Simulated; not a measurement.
**MoSi$_{2}$: geometry relaxation**

- system: MoSi$_{2}$ (I4/mmm, 3 atoms in the cell)
- method: DFT PBE, scalar-relativistic, plane waves, PAW, no spin polarisation

The structure derives from an entry of the Crystallography Open Database. Figures and captions count atoms from 1; the log counts them from 0 in places.

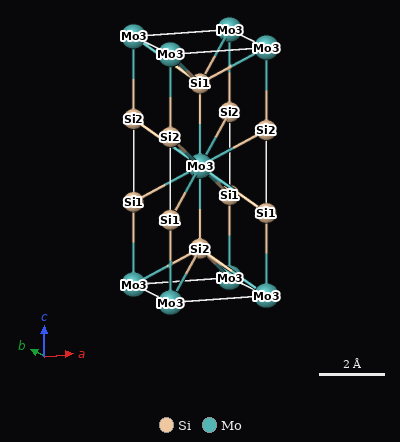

*The starting structure (ball-and-stick view of the cell 2 times as large as that of the calculation, set on its symmetry axes, seen slightly off an axis; atoms are numbered from 1 in the order of the input).*

Input:
```yaml
crystal:
  lattice:
    - [-1.599999735, 1.599999735, 3.9304993489]
    - [1.599999735, -1.599999735, 3.9304993489]
    - [1.599999735, 1.599999735, -3.9304993489]
  atoms:
    - { symbol: Si, position: [0.333, 0.333, 0.0] }
    - { symbol: Si, position: [0.667, 0.667, 0.0] }
    - { symbol: Mo, position: [0.0, 0.0, 0.0] }
basis:
  ecutwfc: 420
  ecutrho_ratio: 4
kpoints:
  mp_grid: { grid: [14, 14, 14] }
hamiltonian:
  xc: pbe
scf:
  occupations: { method: gaussian, width: 0.05 }
output:
  forces: true
  stress: true
  eigenvalues: true
relax:
  f_tol: 0.02
  max_steps: 40
  cell: { stress_tol: 0.2, fix: [volume] }
```

Run as:
```bash
dft run input.yaml --threads 4 --pin off --max-ram 9216MiB --backend cpu --events-out ev --progress --plain --runs-dir out
```

Log:
```
basis.fft_grid_basis auto: the FFT boxes are laid along the combinations [[1, 0, 1], [0, 1, 1], [0, 0, 1]] of the cell's own vectors, 3.200, 3.200 and 4.535 Å long. The dense box has 24×24×32 points. Along the cell's own vectors, as sized, it would have 32×32×32, 1.78 times as many. Of the 16 symmetry operations that the crystal satisfies within crystal.symmetry.tolerance (time reversal apart; of a slab, those that keep its plane) the dense box along the cell's own vectors carries 16, and the one as laid loses 12 of those. basis.fft_grid_basis: typed keeps the cell's own vectors: state it where this run's energies or levels are differenced outside the engine with another run's, or held beside a run that keeps those vectors.
Engine: dft, aarch64-unknown-linux-gnu
Pseudopotentials: kind: paw
Pseudopotential: Si, paw, valence charge 4, recommended cutoff 420 eV (normal), Si.paw
Pseudopotential: Mo, paw, valence charge 14, recommended cutoff 420 eV (normal), Mo.paw
Functional definition: PBE
  parameter kappa = 0.804
  parameter beta = 0.06672455060314922
  exchange = pbe_x(kappa = kappa, mu = beta*pi^2/3)
  correlation = pbe_c(beta = beta)
Crystal: 3 atoms, lattice volume = 40.248 Å³
Basis set: ecut = 420 eV, 769 PW (Γ), FFT grids on a1+a3, a2+a3, a3, exchange–correlation on 48×48×64 points (8 copies of the dense FFT grid, shifted against one another)
Bands: 15, of which v1, the nominal top of the filled ones, is band 11 counted from 1 (10 counted from 0)
Symmetry: 16 space group operations
Space group: I4/mmm (ITA 139), of the structure as read, at distance tolerance 3.4e-5 Å
k-points: 244 of 2744
Non-local potential: Si, projectors of the file, l = 0: 2, l = 1: 2, l = 2: 2
Non-local potential: Mo, projectors of the file, l = 0: 3, l = 1: 2, l = 2: 2, l = 3: 1
PAW form: soft (Blöchl's): semilocal exchange-correlation on the pseudo side does not see the compensation charge
PAW one-centre angular grid: Si, 110 points (default); XC on 64 Gauss nodes
PAW one-centre angular grid: Mo, 590 points (default); XC on 64 Gauss nodes
Initial density: superposition of atomic densities (neutral atoms: chi_scale 0, normalization atom), corrected by the library's trained network
Initial wavefunctions: pseudopotential atomic-orbital guess
Functional: x = pbe(κ = 0.804, μ = 0.2195149727645171), c = pbe(β = 0.06672455060314922)
SCF iter   1: F=—  HF=-6229.118221 eV  |F-HF|=—  |Δ(HF+E_count)|=         —  Δρ=4.68e-3  dr2=8.26e-3  ethr=1.77e-3  ⟨swp⟩=5.4  Hψ=21001  notcnv=0
preconditioner: auto → Kerker (q_TF=auto, 2.467 Å⁻¹)  [metal: Δε(μ)=0.020 eV  Ē_g=7.721 eV  σ=0.050 eV  W_gap=0.21  n_scr=10 (ndim 8)  ℏωp=21.9 eV  f_vac=0.000  D(μ)=0.37/eV (n_scr^D=0)]
SCF iter   2: F=—  HF=-6229.117095 eV  |F-HF|=—  |Δ(HF+E_count)|=   1.13e-3  Δρ=2.53e-3  dr2=2.45e-3  ethr=3.75e-5  ⟨swp⟩=1.1  Hψ=5652  notcnv=0
SCF iter   3: F=—  HF=-6229.116609 eV  |F-HF|=—  |Δ(HF+E_count)|=   4.85e-4  Δρ=4.86e-4  dr2=1.80e-4  ethr=1.11e-5  ⟨swp⟩=2.7  Hψ=6169  notcnv=0
SCF iter   4: F=—  HF=-6229.116571 eV  |F-HF|=—  |Δ(HF+E_count)|=   3.79e-5  Δρ=1.46e-4  dr2=6.65e-6  ethr=8.20e-7  ⟨swp⟩=2.2  Hψ=4822  notcnv=0
SCF iter   5: F=—  HF=-6229.116561 eV  |F-HF|=—  |Δ(HF+E_count)|=   1.04e-5  Δρ=2.54e-5  dr2=2.68e-7  ethr=3.02e-8  ⟨swp⟩=2.1  Hψ=5144  notcnv=0
SCF iter   6: F=-6229.116561 eV  HF=-6229.116561 eV  |F-HF|=1.72e-9  |Δ(HF+E_count)|=   1.59e-8  Δρ=4.50e-6  dr2=6.17e-9  ethr=4.55e-10  ⟨swp⟩=5.0  Hψ=15517  notcnv=0
SCF 1 converged in 6 iterations: F = -6229.116561 eV  dr2 = 6.17e-9
  greatest PAW one-centre occupation: 0.998 electrons in one spin orbital (limit 2), on the Mo atom at site 2 (counted from 0), in its partial waves of l = 0
relax step   1: F+E_penalty+E_count = -6229.11656090 eV  Δ(F+E_penalty+E_count) = +0.000e0 eV  max|allowed force component| = 2.887e-1 eV/Å  Δτ_max = 0.0000 Å  P = +2.238 GPa  Ω = 40.248 Å³  fix = [volume]  reactions: volume +2.238 GPa  (6 SCF iters, dr2 threshold 1.00e-7 eV, accepted)
Basis set: ecut = 420 eV, 785 PW (Γ), FFT grids on a1+a3, a2+a3, a3, exchange–correlation on 48×48×64 points (8 copies of the dense FFT grid, shifted against one another)
Initial density: handed on by an earlier stage of this run
Initial wavefunctions: those handed on with the density
iter 1 solved again at ethr=1.99e-6 eV; its pass at ethr=3.10e-3 eV (dr2=4.37e-4 eV) is discarded
SCF iter   1: F=—  HF=-6229.121109 eV  |F-HF|=—  |Δ(HF+E_count)|=         —  Δρ=1.01e-3  dr2=4.52e-4  ethr=1.99e-6  ⟨swp⟩=2.0  Hψ=22450  notcnv=0
preconditioner: auto → Kerker (q_TF=auto, 2.467 Å⁻¹)  [metal: Δε(μ)=0.014 eV  Ē_g=7.723 eV  σ=0.050 eV  W_gap=0.16  n_scr=10 (ndim 8)  ℏωp=21.9 eV  f_vac=0.000  D(μ)=0.43/eV (n_scr^D=0)]
SCF iter   2: F=—  HF=-6229.121027 eV  |F-HF|=—  |Δ(HF+E_count)|=   8.15e-5  Δρ=5.31e-4  dr2=1.11e-4  ethr=1.99e-6  ⟨swp⟩=1.2  Hψ=3825  notcnv=0
SCF iter   3: F=—  HF=-6229.120986 eV  |F-HF|=—  |Δ(HF+E_count)|=   4.08e-5  Δρ=1.75e-4  dr2=2.25e-5  ethr=5.03e-7  ⟨swp⟩=2.5  Hψ=5346  notcnv=0
SCF iter   4: F=—  HF=-6229.120981 eV  |F-HF|=—  |Δ(HF+E_count)|=   5.13e-6  Δρ=3.31e-5  dr2=4.17e-7  ethr=1.02e-7  ⟨swp⟩=2.4  Hψ=5048  notcnv=0
SCF iter   5: F=-6229.120981 eV  HF=-6229.120981 eV  |F-HF|=1.18e-10  |Δ(HF+E_count)|=   1.49e-7  Δρ=6.44e-6  dr2=9.27e-9  ethr=1.36e-9  ⟨swp⟩=5.0  Hψ=15772  notcnv=0
SCF 2 converged in 5 iterations: F = -6229.120981 eV  dr2 = 9.27e-9
relax step   2: F+E_penalty+E_count = -6229.12098100 eV  Δ(F+E_penalty+E_count) = -4.420e-3 eV  max|allowed force component| = 4.810e-2 eV/Å  Δτ_max = 0.0125 Å  P = +2.524 GPa  Ω = 40.248 Å³  energy of the carried Pulay correction = +3.284e-18 eV  fix = [volume]  reactions: volume +2.524 GPa  (5 SCF iters, dr2 threshold 3.00e-7 eV, accepted)
iter 1 solved again at ethr=1.27e-6 eV; its pass at ethr=3.10e-3 eV (dr2=2.80e-4 eV) is discarded
SCF iter   1: F=—  HF=-6229.121167 eV  |F-HF|=—  |Δ(HF+E_count)|=         —  Δρ=6.29e-4  dr2=3.56e-4  ethr=1.27e-6  ⟨swp⟩=2.0  Hψ=22000  notcnv=0
preconditioner: auto → none  [insulator: Δε(μ)=0.128 eV  Ē_g=7.722 eV  σ=0.050 eV  W_gap=0.54  n_scr=10 (ndim 8)  ℏωp=21.9 eV  f_vac=0.000  D(μ)=0.45/eV (n_scr^D=0)  ε∞_Penn≈9.0]
SCF iter   2: F=—  HF=-6229.121066 eV  |F-HF|=—  |Δ(HF+E_count)|=   1.01e-4  Δρ=1.44e-4  dr2=6.66e-6  ethr=1.27e-6  ⟨swp⟩=2.0  Hψ=5225  notcnv=0
SCF iter   3: F=—  HF=-6229.121053 eV  |F-HF|=—  |Δ(HF+E_count)|=   1.33e-5  Δρ=6.42e-5  dr2=9.89e-7  ethr=3.03e-8  ⟨swp⟩=2.5  Hψ=5319  notcnv=0
iter 4 did not close the SCF: its close was put off for the readings that it lacked (scf_convergence_deferred on its scf_iter line)
SCF iter   4: F=-6229.121053 eV  HF=-6229.121053 eV  |F-HF|=2.57e-9  |Δ(HF+E_count)|=   7.20e-8  Δρ=9.47e-6  dr2=1.52e-8  ethr=4.49e-9  ⟨swp⟩=2.1  Hψ=5607  notcnv=0
iter 5 did not close the SCF: its close was put off for the readings that it lacked (scf_convergence_deferred on its scf_iter line)
SCF iter   5: F=-6229.121053 eV  HF=-6229.121053 eV  |F-HF|=5.46e-12  |Δ(HF+E_count)|=   4.97e-9  Δρ=1.52e-6  dr2=4.19e-10  ethr=6.89e-11  ⟨swp⟩=2.7  Hψ=6229  notcnv=0
SCF iter   6: F=-6229.121053 eV  HF=-6229.121053 eV  |F-HF|=0.00e0  |Δ(HF+E_count)|=  1.09e-10  Δρ=1.98e-7  dr2=6.68e-12  ethr=1.90e-12  ⟨swp⟩=1.0  Hψ=10597  notcnv=0
SCF 3 converged in 6 iterations: F = -6229.121053 eV  dr2 = 6.68e-12
relax step   3: F+E_penalty+E_count = -6229.12105288 eV  Δ(F+E_penalty+E_count) = -7.188e-5 eV  max|allowed force component| = 2.359e-2 eV/Å  Δτ_max = 0.0039 Å  P = +2.525 GPa  Ω = 40.248 Å³  energy of the carried Pulay correction = +1.577e-16 eV  fix = [volume]  reactions: volume +2.525 GPa  (6 SCF iters, dr2 threshold 3.00e-7 eV, accepted)
iter 1 solved again at ethr=2.26e-7 eV; its pass at ethr=3.10e-3 eV (dr2=4.97e-5 eV) is discarded
SCF iter   1: F=—  HF=-6229.121240 eV  |F-HF|=—  |Δ(HF+E_count)|=         —  Δρ=2.79e-4  dr2=6.52e-5  ethr=2.26e-7  ⟨swp⟩=2.0  Hψ=21872  notcnv=0
preconditioner: auto → Kerker (q_TF=auto, 2.467 Å⁻¹)  [metal: Δε(μ)=0.014 eV  Ē_g=7.724 eV  σ=0.050 eV  W_gap=0.16  n_scr=10 (ndim 8)  ℏωp=21.9 eV  f_vac=0.000  D(μ)=0.42/eV (n_scr^D=0)]
SCF iter   2: F=—  HF=-6229.121216 eV  |F-HF|=—  |Δ(HF+E_count)|=   2.45e-5  Δρ=1.46e-4  dr2=1.72e-5  ethr=2.26e-7  ⟨swp⟩=2.0  Hψ=4655  notcnv=0
SCF iter   3: F=—  HF=-6229.121210 eV  |F-HF|=—  |Δ(HF+E_count)|=   5.70e-6  Δρ=5.03e-5  dr2=2.57e-6  ethr=7.81e-8  ⟨swp⟩=2.6  Hψ=5786  notcnv=0
SCF iter   4: F=-6229.121209 eV  HF=-6229.121209 eV  |F-HF|=1.32e-8  |Δ(HF+E_count)|=   6.82e-7  Δρ=1.09e-5  dr2=3.22e-8  ethr=1.36e-9  ⟨swp⟩=3.0  Hψ=13956  notcnv=0
SCF 4 converged in 4 iterations: F = -6229.121209 eV  dr2 = 3.22e-8
relax step   4: F+E_penalty+E_count = -6229.12120940 eV  Δ(F+E_penalty+E_count) = -1.565e-4 eV  max|allowed force component| = 7.902e-5 eV/Å  Δτ_max = 0.0013 Å  P = +2.535 GPa  Ω = 40.248 Å³  fix = [volume]  reactions: volume +2.535 GPa  (4 SCF iters, dr2 threshold 3.00e-7 eV, accepted)
Initial wavefunctions: pseudopotential atomic-orbital guess (no wavefunctions were taken with the density)
iter 1 solved again at ethr=2.34e-8 eV; its pass at ethr=3.10e-3 eV (dr2=5.15e-6 eV) is discarded
SCF iter   1: F=—  HF=-6229.121219 eV  |F-HF|=—  |Δ(HF+E_count)|=         —  Δρ=4.64e-5  dr2=5.12e-8  ethr=2.34e-8  ⟨swp⟩=3.1  Hψ=31922  notcnv=0
preconditioner: auto → Kerker (q_TF=auto, 2.467 Å⁻¹)  [metal: Δε(μ)=0.014 eV  Ē_g=7.724 eV  σ=0.050 eV  W_gap=0.16  n_scr=10 (ndim 8)  ℏωp=21.9 eV  f_vac=0.000  D(μ)=0.43/eV (n_scr^D=0)]
SCF iter   2: F=—  HF=-6229.121209 eV  |F-HF|=—  |Δ(HF+E_count)|=   9.66e-6  Δρ=2.37e-5  dr2=1.82e-8  ethr=2.33e-10  ⟨swp⟩=2.5  Hψ=5664  notcnv=0
SCF iter   3: F=—  HF=-6229.121210 eV  |F-HF|=—  |Δ(HF+E_count)|=   3.38e-7  Δρ=1.54e-6  dr2=9.18e-10  ethr=8.27e-11  ⟨swp⟩=2.0  Hψ=5125  notcnv=0
SCF iter   4: F=-6229.121210 eV  HF=-6229.121210 eV  |F-HF|=2.91e-10  |Δ(HF+E_count)|=  2.44e-10  Δρ=8.97e-7  dr2=1.52e-10  ethr=2.18e-12  ⟨swp⟩=4.1  Hψ=12173  notcnv=0
SCF 5 converged in 4 iterations: F = -6229.121210 eV  dr2 = 1.52e-10
relax step   5: F+E_penalty+E_count = -6229.12120960 eV  Δ(F+E_penalty+E_count) = -2.052e-7 eV  max|allowed force component| = 1.405e-5 eV/Å  Δτ_max = 0.0000 Å  P = +2.536 GPa  Ω = 40.248 Å³  fix = [volume]  reactions: volume +2.536 GPa  stress off target by 6.76e-3 GPa on what of the cell is left free  SCF on the basis re-selected at this cell (its energy is not comparable with the rows above)  (4 SCF iters)
```

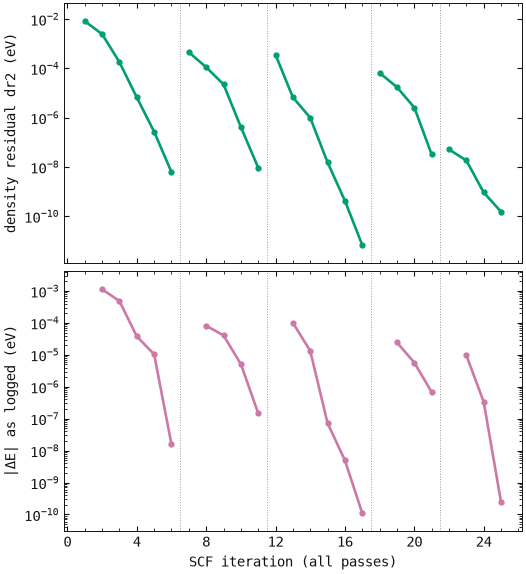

*Convergence of the self-consistent field: density residual dr2 and size of the energy change against the SCF iteration. The dotted lines part the SCF passes of the relaxation: geometry steps, rejected trials and re-solves on a re-selected basis.*

The 5 passes take 4 to 6 iterations each, 25 in all.

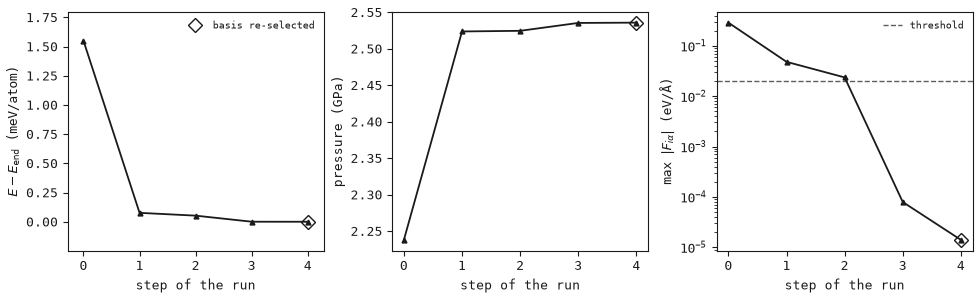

*Progress of the relaxation, step by step (the first geometry is step 0 here and step 1 in the log).*

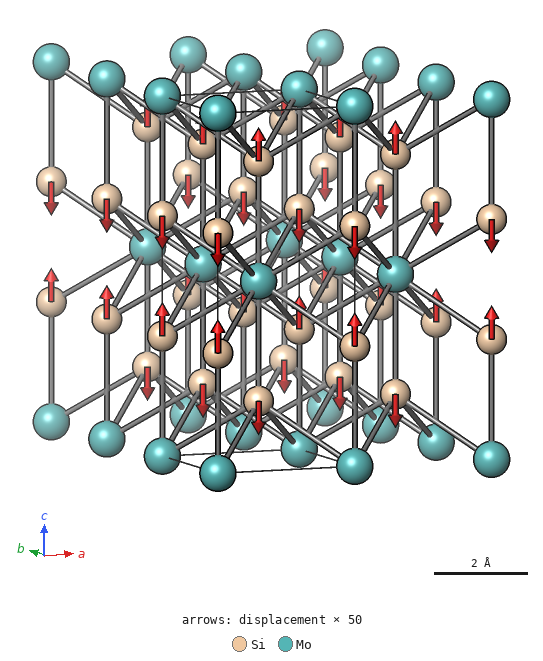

*The starting structure with the displacements as red arrows, magnified 50 times (ball-and-stick view of the cell 2 times as large as that of the calculation, set on its symmetry axes, repeated 2 × 3 × 1, seen slightly off an axis).*

Over 3 geometry steps the energy falls by 1.5 meV per atom. The largest force component goes from 0.29 to under 0.0001 eV/Å. Pressure: 2.24 GPa at the start and 2.54 GPa at the end. The largest moves relative to the cell, 0.015 Å, are those of Si1 and Si2. Mo stays in place. The drawn cell changes at constant volume: a = b 3.200 → 3.203 Å (+0.1 %), c 7.861 → 7.846 Å (−0.2 %). Among the contacts that change: Si1–Mo3 2.618 → 2.628 Å. The space group stays I4/mmm (No. 139). A last SCF at the same geometry on a re-selected plane-wave basis shifts the energy by next to nothing (0.0 meV per atom). (Atoms are counted from 1 in the order of the input.)

```
basis re-selected at this cell: Δ(F+E_penalty+E_count) = -2.052e-7 eV, ΔP = +0.000 GPa vs the last step (what re-selecting the basis moved, of the pressure what is left beyond the Pulay correction that the steps carried, after the strain that the cell walked since its last selection, with what the two solves' SCF thresholds leave and, on support functions, any second-order correction that the steps lacked; it is no measure of the basis error at this ecutwfc). This SCF's stress stands 6.76e-3 GPa from its target on what of the cell is left free (relax.cell.stress_tol is 2.00e-1 GPa) and its largest allowed force component is 1.41e-5 eV/Å (relax.f_tol is 2.00e-2 eV/Å): within both
SCF converged after 4 iterations
Free energy (F): -6229.121210 eV
Harris-Foulkes:  -6229.121210 eV  (|F-HF|=2.91e-10)
Internal energy: -6229.120671 eV  (E = F + TS)
E sigma→0 (E₀):  -6229.120940 eV
Entropy (-TS):   -0.000539 eV (-0.180 meV/atom)
Fermi energy:    16.016403 eV
--- Per-component energies (eV) ---
  E_band       = -46.703169
  E_kinetic    = 531.337567
  E_local      = -1149.630131  (includes V_loc(G=0)·N_el)
  E_nonlocal   = 192.694610
  E_hartree    = 428.369514
  E_xc         = -298.507058
  E_vxc        = -328.868802  (∫ρ·V_xc dr)
  E_paw        = -4226.807254  (= ΣΔE_a)
  E_vpaw       = -148.975777  (= ΣTr[D̂ρ^β])
  E_aug_tail   = 0.000028  (compensation charges beyond the density's cutoff)
  E_ewald      = -1706.577946
  E_smearing   = -0.000539  (= −TS)
  E_closure    = -0.000000  (closes the sum)
  Σ components = -6229.121210   (vs F -6229.121210, Δ=0.00e0)
--- Forces (eV/Å), atoms counted from 1 ---
  atom   1  Si     0.00000000     0.00000000    -0.00001405
  atom   2  Si     0.00000000     0.00000000     0.00001405
  atom   3  Mo    -0.00000000     0.00000000     0.00000000
  max |Σ_I F_I| component: 4.16e-17 eV/Å
--- Stress (GPa, compression-positive) ---
        2.539157       0.000000      -0.000000
        0.000000       2.539157       0.000000
       -0.000000       0.000000       2.529015
  P = ⅓ Tr σ = 2.5358 GPa (25.358 kbar)
--- Band table (eV; the first three rows and the last of 244) ---
  k-point 0: bands = ["-44.7519", "-18.9019", "-18.8238", "-18.8238", "2.5502", "9.5897", "12.5531", "12.9239", "13.3505", "13.3505", "16.3362", "19.1140", "19.1646", "19.4897", "19.4897"]
  k-point 1: bands = ["-44.7502", "-18.8994", "-18.8363", "-18.8345", "2.7082", "9.7300", "12.0141", "12.9563", "12.9675", "13.9419", "15.7493", "18.6401", "19.3145", "19.4426", "19.5648"]
  k-point 2: bands = ["-44.7451", "-18.8924", "-18.8703", "-18.8643", "3.1703", "10.0978", "11.3721", "12.0956", "13.1066", "14.5126", "14.5593", "18.1972", "19.2980", "19.7029", "19.7109"]
  k-point 243: bands = ["-44.7514", "-18.9260", "-18.8254", "-18.8254", "4.4382", "5.8768", "12.4490", "13.7778", "15.3898", "15.3898", "15.4872", "15.4872", "16.4700", "20.6944", "21.0971"]
--- Relaxed structure (4 steps of the walk, 4 accepted, 1 SCFs on fresh bases) ---
  F+E_penalty+E_count = -6229.12120960 eV   max|allowed force component| = 1.405e-5 eV/Å   (the final SCF, on the basis selected at the relaxed cell)
  cell:  # Å, volume = 40.2483 Å³
    - [-1.601558039476803, 1.601558039476803, 3.922854374654263]
    - [1.601558039476803, -1.601558039476803, 3.922854374654263]
    - [1.601558039476803, 1.601558039476803, -3.922854374654263]
  atoms:
    - { symbol: Si, position: [0.33492030526036615, 0.33492030526036615, 1.784184207176081e-35] }
    - { symbol: Si, position: [0.6650796947396338, 0.6650796947396338, 7.513014910520229e-35] }
    - { symbol: Mo, position: [-7.355823107066071e-20, -7.355823107066089e-20, -9.88982744292085e-35] }
```

Trajectory as extended XYZ (Å, eV, eV/Å), 5 frames, from step=1 to step=5:
```
3
Lattice="-1.6000 1.6000 3.9305 1.6000 -1.6000 3.9305 1.6000 1.6000 -3.9305" Properties=species:S:1:pos:R:3:forces:R:3 step=1 energy=-6229.11656 pressure_GPa=2.24
Si    0.0000    0.0000    2.6177    0.0000   0.0000   0.2887
Si    0.0000    0.0000    5.2433    0.0000   0.0000  -0.2887
Mo    0.0000    0.0000    0.0000    0.0000   0.0000   0.0000
3
Lattice="-1.6025 1.6025 3.9181 1.6025 -1.6025 3.9181 1.6025 1.6025 -3.9181" Properties=species:S:1:pos:R:3:forces:R:3 step=2 energy=-6229.12098 pressure_GPa=2.52
Si    0.0000    0.0000    2.6219    0.0000   0.0000   0.0481
Si    0.0000    0.0000    5.2143    0.0000   0.0000  -0.0481
Mo    0.0000    0.0000    0.0000    0.0000   0.0000   0.0000
3
Lattice="-1.6005 1.6005 3.9280 1.6005 -1.6005 3.9280 1.6005 1.6005 -3.9280" Properties=species:S:1:pos:R:3:forces:R:3 step=3 energy=-6229.12105 pressure_GPa=2.52
Si    0.0000    0.0000    2.6324    0.0000   0.0000  -0.0236
Si    0.0000    0.0000    5.2235    0.0000   0.0000   0.0236
Mo    0.0000    0.0000    0.0000    0.0000   0.0000   0.0000
3
Lattice="-1.6016 1.6016 3.9229 1.6016 -1.6016 3.9229 1.6016 1.6016 -3.9229" Properties=species:S:1:pos:R:3:forces:R:3 step=4 energy=-6229.12121 pressure_GPa=2.54
Si    0.0000    0.0000    2.6277    0.0000   0.0000  -0.0001
Si    0.0000    0.0000    5.2180    0.0000   0.0000   0.0001
Mo    0.0000    0.0000    0.0000    0.0000   0.0000   0.0000
3
Lattice="-1.6016 1.6016 3.9229 1.6016 -1.6016 3.9229 1.6016 1.6016 -3.9229" Properties=species:S:1:pos:R:3:forces:R:3 step=5 energy=-6229.12121 pressure_GPa=2.54
Si    0.0000    0.0000    2.6277    0.0000   0.0000   0.0000
Si    0.0000    0.0000    5.2180    0.0000   0.0000   0.0000
Mo    0.0000    0.0000    0.0000    0.0000   0.0000   0.0000
```

Summary:

```csv
quantity,value
outcome,converged
space group (tolerance 0.01 Å),I4/mmm (139)
electrons treated,22
free energy,−6229.1212 eV
Fermi energy,16.016 eV
gap on the k-point mesh,none (metallic)
pressure,2.54 GPa
final volume,40.25 Å³
largest force (length of the vector) at the end,under 0.001 eV/Å
final cell,"a = 4.530 Å, b = 4.530 Å, c = 4.530 Å, α = 138.59°, β = 138.59°, γ = 60.00°"
hardware,"4 threads of Arm Neoverse V1, 24 GiB of memory available, shared host"
wall time,11 s (CPU time 40 s)
peak memory,0.45 GiB
```
